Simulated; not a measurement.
# Birefringence of AgI

AgI in the hexagonal space group P6₃mc; a = 4.590 Å and c = 7.520 Å. The run used PBE, for independent particles, on a mesh of 12 × 12 × 6 k-points.

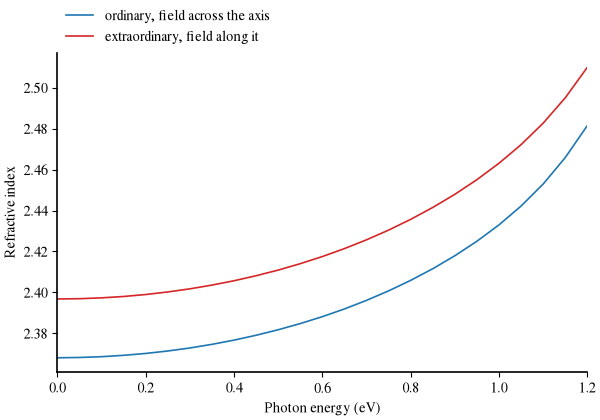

| photon energy (eV) | ordinary | extraordinary | difference |
| --- | --- | --- | --- |
| 0 | 2.368 | 2.397 | 0.029 |
| 1 | 2.433 | 2.463 | 0.030 |

In this calculation the crystal is optically positive below the gap: light polarised along the optic axis sees the higher index, and the difference far below the gap is 0.029. At 1.2 eV, just below the smallest vertical gap on the mesh of 1.38 eV, it is 0.028. Local fields are left out. They act differently on the two directions and can change the difference.

Excitons, which would raise the index near the gap, are left out. Two errors of the gap work against each other: PBE as a rule makes it too small, and leaving out spin–orbit coupling, which is sizeable for I, as a rule makes it too large.

The run (SCF and optical response, PBE, AgI, 4 atoms, k-mesh 6×6×3, cutoff 420 eV, dense mesh 12×12×6) took 1.9 min on 4 threads of Arm Neoverse V2, shared host.
